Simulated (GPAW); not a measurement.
**Co3HgP (model structure): what the settings do to the optical spectrum**

Settings are changed, step by step, from a base run on Co3HgP (model structure). The cell was made here by substitution or stacking, whether or not such a phase is known. It was built so: All Cd replaced by Hg and N replaced by P in the Pm-3m structure of CdCo3N. The cell given below was relaxed beforehand with the unnamed code.

Method: DFT, revPBE, plane-wave PAW (GPAW data sets), scalar-relativistic, RPA, optical limit, in GPAW 26.7.0.

## (1) The starting structure

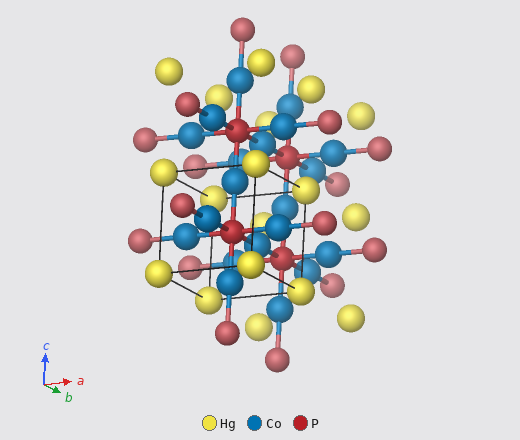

The starting structure, seen from a free direction (mercury yellow, cobalt blue, phosphorus red). 1×2×2 cells are drawn. Some periodic images of atoms are drawn too.

As a file:

```cif
data_structure
_symmetry_space_group_name_H-M 'Pm-3m'
_symmetry_Int_Tables_number 221
_cell_length_a 4.2070
_cell_length_b 4.2070
_cell_length_c 4.2070
_cell_angle_alpha 90.000
_cell_angle_beta 90.000
_cell_angle_gamma 90.000
_cell_volume 74.46
loop_
_atom_site_label
_atom_site_type_symbol
_atom_site_symmetry_multiplicity
_atom_site_Wyckoff_symbol
_atom_site_fract_x
_atom_site_fract_y
_atom_site_fract_z
_atom_site_occupancy
Hg1 Hg 1 a 0.00000 0.00000 0.00000 1
Co1 Co 3 c 0.50000 0.50000 0.00000 1
P1 P 1 b 0.50000 0.50000 0.50000 1
```

## (2) Ground state

First the ground state: is it a metal or has it a gap?

This step: DFT, revPBE, plane-wave PAW (GPAW data sets), scalar-relativistic, ground state (GPAW 26.7.0).

Input file gs.py:

```python
from ase import Atoms
from ase.dft.bandgap import bandgap
from gpaw import GPAW, PW, FermiDirac

atoms = Atoms(['Hg', 'Co', 'Co', 'Co', 'P'],
              cell=[[4.20700308, 0.00000000, 0.00000000],
                    [0.00000000, 4.20700308, 0.00000000],
                    [0.00000000, 0.00000000, 4.20700308]],
              scaled_positions=[[0.00000000, 1.00000000, 1.00000000],
                                [0.50000000, 0.50000000, 1.00000000],
                                [0.50000000, 0.00000000, 0.50000000],
                                [1.00000000, 0.50000000, 0.50000000],
                                [0.50000000, 0.50000000, 0.50000000]],
              pbc=[True, True, True])
atoms.set_initial_magnetic_moments([0.0, 2.0, 2.0, 2.0, 0.0])
atoms.calc = GPAW(mode=PW(400), xc='revPBE', kpts={'size': (5, 5, 5), 'gamma': True},
                  occupations=FermiDirac(0.05), maxiter=150, txt='gs.txt')
print('energy (eV)', atoms.get_potential_energy())
print('Fermi level (eV)', atoms.calc.get_fermi_level())
print('valence electrons', atoms.calc.get_number_of_electrons())
print('gap (eV)', bandgap(atoms.calc, output=None)[0])
print('direct gap (eV)', bandgap(atoms.calc, direct=True, output=None)[0])
print('moments', atoms.get_magnetic_moments().round(3).tolist())
atoms.calc.write('gs.gpw')
```

Started as:

```bash
> OMP_NUM_THREADS=1 python gs.py
```

Numbers of over 12 decimals in the logs are rounded to 6 here.

Log:

```text
__  _  _
 | _ |_)|_||  |
 |__||  | ||/\| - 26.7.0

Versions:
  Python: 3.12.14
  ASE:    3.29.0
  Numpy:  2.5.5
  Scipy:  1.18.1
  Libxc:  7.0.0

Input parameters:
  mode=PW(ecut=400.0),
  kpts=MonkhorstPack(size=(5, 5, 5), gamma=True),
  maxiter=150,
  occupations=Occupations(name='fermi-dirac', width=0.05, fixmagmom=False),
  xc=XC(name='revPBE')

Diagonalizing LCAO Hamiltonian
Converting LCAO to pw mode
[...]
|         32 |        13.219 |     0.000 |        13.182 |     0.000 |
|        ... |               |           |               |           |
|         37 |        24.162 |     0.000 |        24.176 |     0.000 |

No gap
No difference between direct/indirect transitions

--- standard output ---
energy (eV) -27.072859
Fermi level (eV) 8.483921
valence electrons 50.0
gap (eV) 0.0
direct gap (eV) 0.0
moments [-0.035, 0.934, 0.934, 0.934, -0.02]
[key lines of the parts left out:]
Converged in 19 steps
Free energy:     -27.091221
dipole moment: (-25.744585, -25.744585, -25.744585)  # |e|*Ang
```

The job ended after 30 s (1 thread of Arm Neoverse V2, shared host; peak memory 0.17 GiB).

Read-outs, printed or worked out from the files:

```
energy       : -27.07 eV
Fermi energy : 8.484 eV
electrons    : 50
site moments : -0.035, 0.934, 0.934, 0.934, -0.02 μB
```

There are states at the Fermi level within the smearing, so the occupations stay smeared and the carriers get a Drude term.

## (3) Bands for the response

The response needs many more empty bands than the density does.

This step: DFT, revPBE, plane-wave PAW (GPAW data sets), scalar-relativistic, bands at fixed density (GPAW 26.7.0).

Input file nscf.py:

```python
from ase.dft.bandgap import bandgap
from gpaw import GPAW, FermiDirac

calc = GPAW('gs.gpw').fixed_density(kpts={'size': (8, 8, 8), 'gamma': True}, nbands=60, convergence={'bands': 54},
                                    occupations=FermiDirac(0.05), txt='nscf.txt')
print('gap (eV)', bandgap(calc, output=None)[0])
print('direct gap (eV)', bandgap(calc, direct=True, output=None)[0])
calc.write('full.gpw', mode='all')
```

Started as:

```bash
> OMP_NUM_THREADS=1 python nscf.py
```

Log:

```text
Diagonalizing LCAO Hamiltonian
Converting LCAO to pw mode
convergence criteria:
- Maximum integral of absolute [eigenst]ate change: 4e-08 eV^2 / valence electron
maximum number of iterations: 150

SCF iterations
|iter     |      energy | eigst |  dens |  magmom |
|iter:   1||             | +2.61 |       |  +2.6969|
|iter:   2||             | +1.56 |       |  +2.6969|
|iter:   3||             | +0.33 |       |  +2.6969|
[...]
|iter:  17||             | -6.99 |       |  +2.6969|
|iter:  18||             | -7.21 |       |  +2.6969|
|iter:  19||             | -7.46c|       |  +2.6969|
SCF steps: 19
  __  _  _
 | _ |_)|_||  |
 |__||  | ||/\| - 26.7.0

Versions:
  Python: 3.12.14
  ASE:    3.29.0
  Numpy:  2.5.5
  Scipy:  1.18.1
  Libxc:  7.0.0

Input parameters:
  mode=PW(ecut=400.0),
  convergence={'bands': 54},
  gpts=array([20, 20, 20]),
  kpts=MonkhorstPack(size=(8, 8, 8), gamma=True),
  maxiter=150,
  nbands=60,
  occupations=Occupations(name='fermi-dirac', width=0.05, fixmagmom=False),
  parallel={},
  xc=XC(name='revPBE')

--- standard output ---
gap (eV) 0.0
direct gap (eV) 0.0
```

Elapsed: 2.1 min, on 1 thread; peak memory 0.27 GiB.

## (4) Dielectric function, RPA

Transitions between filled and empty bands, summed over the zone, give the optical response, so mesh, band count and broadening shape it.

The induced potential is part of this response.

This step: DFT, revPBE, plane-wave PAW (GPAW data sets), scalar-relativistic, RPA, optical limit (GPAW 26.7.0).

Input file df.py:

```python
from gpaw.response.df import DielectricFunction

df = DielectricFunction('full.gpw', frequencies={'type': 'nonlinear', 'domega0': 0.03, 'omega2': 8},
                        ecut=50,
                        eta=0.05,
                        nbands=54,
                        rate=0.2,
                        txt='df.txt')
for direction in ['x']:
    df.get_dielectric_function(xc='RPA', direction=direction, filename=f'df_{direction}.csv')
```

Started as:

```bash
> OMP_NUM_THREADS=1 python df.py
```

Log:

```text
Using integrator: PointIntegrator
NonLinearFrequencyDescriptor(from 0.000 to 89.005 eV, 530 points)
Nonperiodic BCs:  [False False False]
Using integrator: PointIntegrator
NonLinearFrequencyDescriptor(from 0.000 to 89.005 eV, 530 points)
Nonperiodic BCs:  [False False False]
Using integrator: PointIntegrator

Calculating chi0 body with:
    Ground state adapter containing:
    Number of spins: 2
    Number of kpoints: 512
    Number of irreducible kpoints: 35
    Number of completely occupied states: 18
    Number of partially occupied states: 28

[...]
Integral kind: spectral function wings

Calculating drude chi0 with:
    Number of frequency points:530
    Plasma frequency decay rate: 0.2 eV

    Ground state adapter containing:
    Number of spins: 2
    Number of kpoints: 512
    Number of irreducible kpoints: 35
    Number of completely occupied states: 18
    Number of partially occupied states: 28

Symmetries of q_c:
    Direct symmetries (Uq -> q): 48
    Indirect symmetries (TUq -> q): 0
In total 48 allowed symmetries.

35 groups of equivalent kpoints. 93.1640625% reduction.

Integral kind: intraband
Plasma frequency:
[[2.94-0.j 0.  -0.j 0.  +0.j]
 [0.  -0.j 2.94-0.j 0.  +0.j]
 [0.  +0.j 0.  +0.j 2.94-0.j]]
```

It took 20 s on 1 thread; peak memory 0.37 GiB.

Sum at mesh points, not converged in k. Im ε, E ∥ x against photon energy; read off at these points:

| photon energy (eV) | Im ε, E ∥ x |
| --- | --- |
| 0.7 | 50.8 |
| 1.0 | 23.3 |
| 2.0 | 12.3 |
| 3.0 | 12.7 |
| 3.4 | 15.1 |
| 4.0 | 10.3 |
| 5.0 | 5.85 |
| 6.0 | 5.16 |
| 7.0 | 5.95 |
| 8.0 | 3.70 |
| 9.0 | 2.73 |
| 10.0 | 1.69 |
| 11.0 | 1.49 |
| 12.0 | 1.49 |
| 13.0 | 1.09 |
| 14.0 | 0.875 |
| 15.0 | 1.00 |
| 16.0 | 0.997 |
| 17.0 | 0.899 |
| 18.0 | 0.757 |
| 19.0 | 0.585 |
| 20.0 | 0.495 |
| 21.0 | 0.549 |
| 22.0 | 0.541 |
| 23.0 | 0.500 |

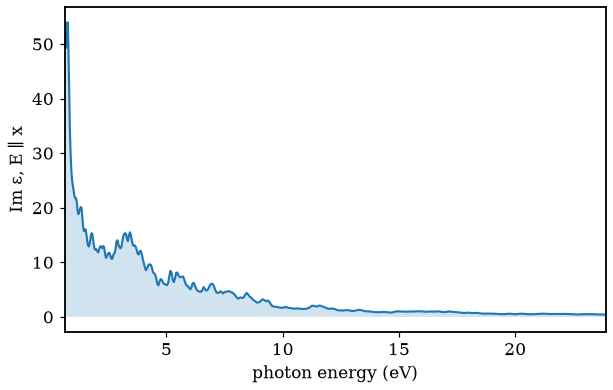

Im ε, E ∥ x, plotted against photon energy.

The most distinct maxima of the Im ε, E ∥ x lie at 0.75 and 3.43 eV, the highest at 0.748 eV.

## (5) Tetrahedron sum

Tetrahedron integration interpolates energies linearly between mesh points.

df.py: that of step 4 with these lines changed.

```diff
@@ -6,2 +6,3 @@
                         nbands=54,
+                        integrationmode='tetrahedron integration',
                         rate=0.2,
```

Started as:

```bash
> OMP_NUM_THREADS=1 python df.py
```

Log:

```text
Using integrator: TetrahedronIntegrator
NonLinearFrequencyDescriptor(from 0.000 to 89.005 eV, 530 points)
Nonperiodic BCs:  [False False False]
Using integrator: TetrahedronIntegrator
NonLinearFrequencyDescriptor(from 0.000 to 89.005 eV, 530 points)
Nonperiodic BCs:  [False False False]
Using integrator: TetrahedronIntegrator

Calculating chi0 body with:
    Ground state adapter containing:
    Number of spins: 2
    Number of kpoints: 512
    Number of irreducible kpoints: 35
    Number of completely occupied states: 18
    Number of partially occupied states: 28

[...]
In total 48 allowed symmetries.

35 groups of equivalent kpoints. 93.1640625% reduction.

Calculating drude chi0 with:
    Number of frequency points:530
    Plasma frequency decay rate: 0.2 eV

    Ground state adapter containing:
    Number of spins: 2
    Number of kpoints: 512
    Number of irreducible kpoints: 35
    Number of completely occupied states: 18
    Number of partially occupied states: 28

Symmetries of q_c:
    Direct symmetries (Uq -> q): 48
    Indirect symmetries (TUq -> q): 0
In total 48 allowed symmetries.

35 groups of equivalent kpoints. 93.1640625% reduction.

Plasma frequency:
[[2.84+0.j 0.  +0.j 0.  +0.j]
 [0.  -0.j 2.84+0.j 0.  +0.j]
 [0.  +0.j 0.  +0.j 2.84+0.j]]
```

Elapsed: 28 s, on 1 thread; peak memory 0.38 GiB.

The tetrahedron sum gives smoother curves; where it departs from the point sum, at least one of the two isn't converged on this mesh.

The runs together. Table of Im ε by photon energy; read off at these points:

| photon energy (eV) | base run | tetrahedron sum |
| --- | --- | --- |
| 0.7 | 50.8 | 48.2 |
| 1.0 | 23.3 | 22.2 |
| 2.0 | 12.3 | 12.2 |
| 3.0 | 12.7 | 12.6 |
| 3.4 | 15.1 | 15.8 |
| 4.0 | 10.3 | 11.0 |
| 5.0 | 5.85 | 6.93 |
| 6.0 | 5.16 | 5.92 |
| 7.0 | 5.95 | 4.88 |
| 8.0 | 3.70 | 3.89 |
| 9.0 | 2.73 | 2.97 |
| 10.0 | 1.69 | 1.91 |
| 11.0 | 1.49 | 1.53 |
| 12.0 | 1.49 | 1.65 |
| 13.0 | 1.09 | 1.16 |
| 14.0 | 0.875 | 0.903 |
| 15.0 | 1.00 | 0.958 |
| 16.0 | 0.997 | 0.965 |
| 17.0 | 0.899 | 0.976 |
| 18.0 | 0.757 | 0.742 |
| 19.0 | 0.585 | 0.586 |
| 20.0 | 0.495 | 0.516 |
| 21.0 | 0.549 | 0.544 |
| 22.0 | 0.541 | 0.550 |
| 23.0 | 0.500 | 0.458 |

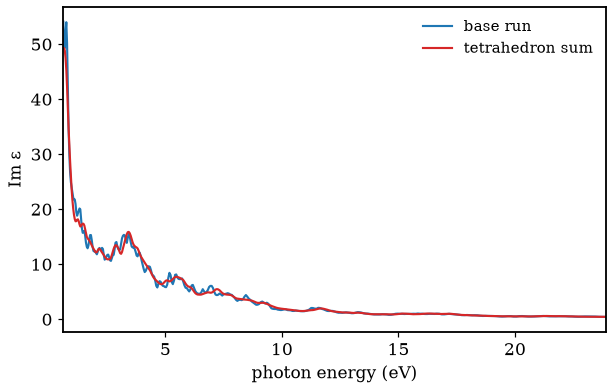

Im ε, plotted against photon energy.

## (6) One more variant

In this try the input is made faulty on purpose, to show what that does.

Input file df.py:

```python
from gpaw.response.df import DielectricFunction

df = DielectricFunction('full.gpw', frequencies={'type': 'nonlinear', 'domega0': 0.03, 'omega2': 8},
                        ecut=1,
                        eta=0.05,
                        nbands=54,
                        rate=0.2,
                        txt='df.txt')
for direction in ['x']:
    df.get_dielectric_function(xc='RPA', direction=direction, filename=f'df_{direction}.csv')
```

Started as:

```bash
> OMP_NUM_THREADS=1 python df.py
```

Log:

```text
Using integrator: PointIntegrator
NonLinearFrequencyDescriptor(from 0.000 to 89.005 eV, 530 points)
Nonperiodic BCs:  [False False False]
Using integrator: PointIntegrator
NonLinearFrequencyDescriptor(from 0.000 to 89.005 eV, 530 points)
Nonperiodic BCs:  [False False False]
Using integrator: PointIntegrator

Calculating chi0 body with:
    Ground state adapter containing:
    Number of spins: 2
    Number of kpoints: 512
    Number of irreducible kpoints: 35
    Number of completely occupied states: 18
    Number of partially occupied states: 28

    Linear response parametrization:
    q_c: [0.0, 0.0, 0.0]
    Number of frequency points: 530
    Planewave cutoff: 1.0
    Number of bands: 54
    Number of planewaves: 1
    Broadening (eta): 0.05

Integrating chi0 body.

Symmetries of q_c:
    Direct symmetries (Uq -> q): 48
    Indirect symmetries (TUq -> q): 0
In total 48 allowed symmetries.

35 groups of equivalent kpoints. 93.1640625% reduction.

Integral kind: spectral function

Calculating chi0 optical extensions with:
    Ground state adapter containing:
    Number of spins: 2
    Number of kpoints: 512
    Number of irreducible kpoints: 35
    Number of completely occupied states: 18
    Number of partially occupied states: 28

    Linear response parametrization:
    Number of frequency points: 530
    Planewave cutoff: 1.0
    Number of bands: 54
    Number of planewaves: 1
    Broadening (eta): 0.05
Integrating chi0 head and wings.

Symmetries of q_c:
    Direct symmetries (Uq -> q): 48
    Indirect symmetries (TUq -> q): 0
In total 48 allowed symmetries.

35 groups of equivalent kpoints. 93.1640625% reduction.

Integral kind: spectral function wings

Calculating drude chi0 with:
    Number of frequency points:530
    Plasma frequency decay rate: 0.2 eV

    Ground state adapter containing:
    Number of spins: 2
    Number of kpoints: 512
    Number of irreducible kpoints: 35
    Number of completely occupied states: 18
    Number of partially occupied states: 28

Symmetries of q_c:
    Direct symmetries (Uq -> q): 48
    Indirect symmetries (TUq -> q): 0
In total 48 allowed symmetries.

35 groups of equivalent kpoints. 93.1640625% reduction.

Integral kind: intraband
Plasma frequency:
[[2.94-0.j 0.  -0.j 0.  +0.j]
 [0.  -0.j 2.94-0.j 0.  +0.j]
 [0.  +0.j 0.  +0.j 2.94-0.j]]
```

It took 20 s on 1 thread; peak memory 0.3 GiB.

The run finished. A setting was moved off its sound value on purpose, so it serves as a test and not as the result.

The fault put into the input: a local-field cutoff so low that hardly any G vector is left.

The base run's input doesn't have this fault.

The runs together. Table of Im ε by photon energy; read off at these points:

| photon energy (eV) | sound run | this run |
| --- | --- | --- |
| 0.7 | 50.8 | 51.0 |
| 2.0 | 12.3 | 12.4 |
| 3.4 | 15.1 | 14.8 |
| 4.0 | 10.3 | 9.55 |
| 6.0 | 5.16 | 4.93 |
| 8.0 | 3.70 | 4.01 |
| 10.0 | 1.69 | 1.89 |
| 12.0 | 1.49 | 1.54 |
| 14.0 | 0.875 | 0.958 |
| 16.0 | 0.997 | 1.19 |
| 18.0 | 0.757 | 0.779 |
| 20.0 | 0.495 | 0.449 |
| 22.0 | 0.541 | 0.507 |

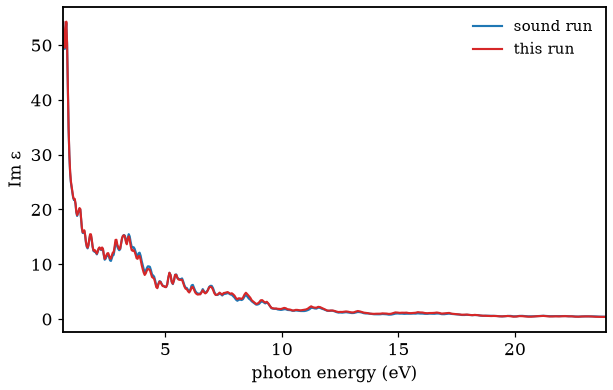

Im ε, plotted against photon energy.

## (7) Local-field cutoff, 15 eV

Local fields come from the short-wavelength part of the response; the cutoff sets how many plane waves describe it.

df.py: that of step 6 with these lines changed.

```diff
@@ -3,3 +3,3 @@
 df = DielectricFunction('full.gpw', frequencies={'type': 'nonlinear', 'domega0': 0.03, 'omega2': 8},
-                        ecut=1,
+                        ecut=15,
                         eta=0.05,
```

Started as:

```bash
> OMP_NUM_THREADS=1 python df.py
```

Log:

```text
Using integrator: PointIntegrator
NonLinearFrequencyDescriptor(from 0.000 to 89.005 eV, 530 points)
Nonperiodic BCs:  [False False False]
Using integrator: PointIntegrator
NonLinearFrequencyDescriptor(from 0.000 to 89.005 eV, 530 points)
Nonperiodic BCs:  [False False False]
Using integrator: PointIntegrator

Calculating chi0 body with:
    Ground state adapter containing:
    Number of spins: 2
    Number of kpoints: 512
    Number of irreducible kpoints: 35
    Number of completely occupied states: 18
    Number of partially occupied states: 28

[...]
Integral kind: spectral function wings

Calculating drude chi0 with:
    Number of frequency points:530
    Plasma frequency decay rate: 0.2 eV

    Ground state adapter containing:
    Number of spins: 2
    Number of kpoints: 512
    Number of irreducible kpoints: 35
    Number of completely occupied states: 18
    Number of partially occupied states: 28

Symmetries of q_c:
    Direct symmetries (Uq -> q): 48
    Indirect symmetries (TUq -> q): 0
In total 48 allowed symmetries.

35 groups of equivalent kpoints. 93.1640625% reduction.

Integral kind: intraband
Plasma frequency:
[[2.94-0.j 0.  -0.j 0.  +0.j]
 [0.  -0.j 2.94-0.j 0.  +0.j]
 [0.  +0.j 0.  +0.j 2.94-0.j]]
```

Run time: 21 s. Hardware: 1 thread; peak memory 0.3 GiB.

The local-field cutoff is low, so local fields may not be converged.

The runs together. The Im ε by photon energy; read off at these points:

| photon energy (eV) | base run | local-field cutoff, 15 eV |
| --- | --- | --- |
| 0.7 | 50.8 | 51.0 |
| 2.0 | 12.3 | 12.4 |
| 3.4 | 15.1 | 14.8 |
| 4.0 | 10.3 | 9.54 |
| 6.0 | 5.16 | 5.00 |
| 8.0 | 3.70 | 3.98 |
| 10.0 | 1.69 | 1.90 |
| 12.0 | 1.49 | 1.60 |
| 14.0 | 0.875 | 0.921 |
| 16.0 | 0.997 | 1.09 |
| 18.0 | 0.757 | 0.829 |
| 20.0 | 0.495 | 0.502 |
| 22.0 | 0.541 | 0.533 |

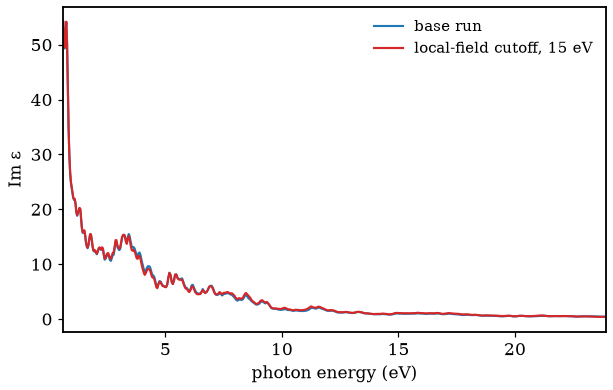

Im ε, plotted against photon energy.

## (8) Carrier damping, 0.4 eV

The Drude term's damping is changed.

Input file df.py:

```python
from gpaw.response.df import DielectricFunction

df = DielectricFunction('full.gpw', frequencies={'type': 'nonlinear', 'domega0': 0.03, 'omega2': 8},
                        ecut=50,
                        eta=0.05,
                        nbands=54,
                        rate=0.4,
                        txt='df.txt')
for direction in ['x']:
    df.get_dielectric_function(xc='RPA', direction=direction, filename=f'df_{direction}.csv')
```

Started as:

```bash
> OMP_NUM_THREADS=1 python df.py
```

Log:

```text
Using integrator: PointIntegrator
NonLinearFrequencyDescriptor(from 0.000 to 89.005 eV, 530 points)
Nonperiodic BCs:  [False False False]
Using integrator: PointIntegrator
NonLinearFrequencyDescriptor(from 0.000 to 89.005 eV, 530 points)
Nonperiodic BCs:  [False False False]
Using integrator: PointIntegrator

Calculating chi0 body with:
    Ground state adapter containing:
    Number of spins: 2
    Number of kpoints: 512
    Number of irreducible kpoints: 35
    Number of completely occupied states: 18
    Number of partially occupied states: 28

[...]
Integral kind: spectral function wings

Calculating drude chi0 with:
    Number of frequency points:530
    Plasma frequency decay rate: 0.4 eV

    Ground state adapter containing:
    Number of spins: 2
    Number of kpoints: 512
    Number of irreducible kpoints: 35
    Number of completely occupied states: 18
    Number of partially occupied states: 28

Symmetries of q_c:
    Direct symmetries (Uq -> q): 48
    Indirect symmetries (TUq -> q): 0
In total 48 allowed symmetries.

35 groups of equivalent kpoints. 93.1640625% reduction.

Integral kind: intraband
Plasma frequency:
[[2.94-0.j 0.  -0.j 0.  +0.j]
 [0.  -0.j 2.94-0.j 0.  +0.j]
 [0.  +0.j 0.  +0.j 2.94-0.j]]
```

Run time: 21 s. Hardware: 1 thread; peak memory 0.37 GiB.

The runs together. Table of Im ε by photon energy; read off at these points:

| photon energy (eV) | base run | carrier damping, 0.4 eV |
| --- | --- | --- |
| 0.7 | 50.8 | - |
| 1.0 | 23.3 | - |
| 1.3 | 20.0 | 21.1 |
| 2.0 | 12.3 | 12.6 |
| 3.0 | 12.7 | 12.8 |
| 3.4 | 15.1 | 15.1 |
| 4.0 | 10.3 | 10.3 |
| 5.0 | 5.85 | 5.88 |
| 6.0 | 5.16 | 5.18 |
| 7.0 | 5.95 | 5.96 |
| 8.0 | 3.70 | 3.71 |
| 9.0 | 2.73 | 2.74 |
| 10.0 | 1.69 | 1.70 |
| 11.0 | 1.49 | 1.49 |
| 12.0 | 1.49 | 1.50 |
| 13.0 | 1.09 | 1.09 |
| 14.0 | 0.875 | 0.876 |
| 15.0 | 1.00 | 1.00 |
| 16.0 | 0.997 | 0.998 |
| 17.0 | 0.899 | 0.899 |
| 18.0 | 0.757 | 0.758 |
| 19.0 | 0.585 | 0.585 |
| 20.0 | 0.495 | 0.496 |
| 21.0 | 0.549 | 0.550 |
| 22.0 | 0.541 | 0.541 |
| 23.0 | 0.500 | 0.501 |

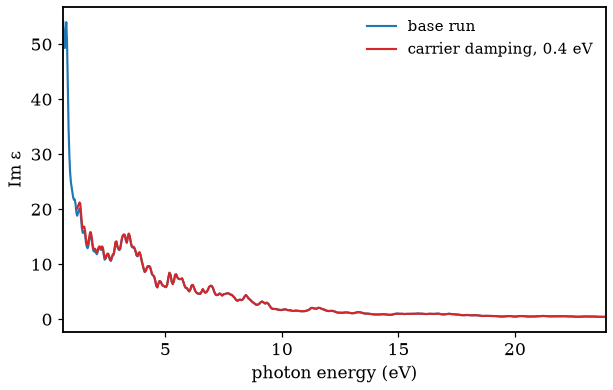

Im ε, plotted against photon energy.

## (9) Summary of results

**Reading.** The carriers' damping of 0.2 eV is typed, not computed; it shapes the response at the lowest energies. Spin-orbit coupling is left out although heavy atoms are present. The magnetic state comes from one start and need not be the lowest. The curves end at 24 eV, about where the summed bands run out. In this version of GPAW the matrix elements of the optical limit are incomplete, which can lower ε − 1 by up to a tenth where first-row anions or d states rule, and shift it by more in d metals. GPAW's carrier term has the form −ωp²/(ω + i·rate)², which damps like twice the rate and fails at low energy, so the curves leave the lowest energies out. In the base run the sum runs over mesh points 0.19 Å⁻¹ apart with no interpolation, so peaks are partly noise of the mesh, and the Drude plasma energy, a sum over the Fermi surface, isn't converged.

[Machine, clock and banner lines and Python warnings are left out of the logs.]

[Logs are printed without paths, hosts, clocks, repeated set-up lines and the standing remarks that a program may print on its own settings, such as how far it seeks lower states.]

[Hosts, paths, dates, database ids (printed as entryN), source tags and the programs' standing remarks are cut or masked in the printed files.]
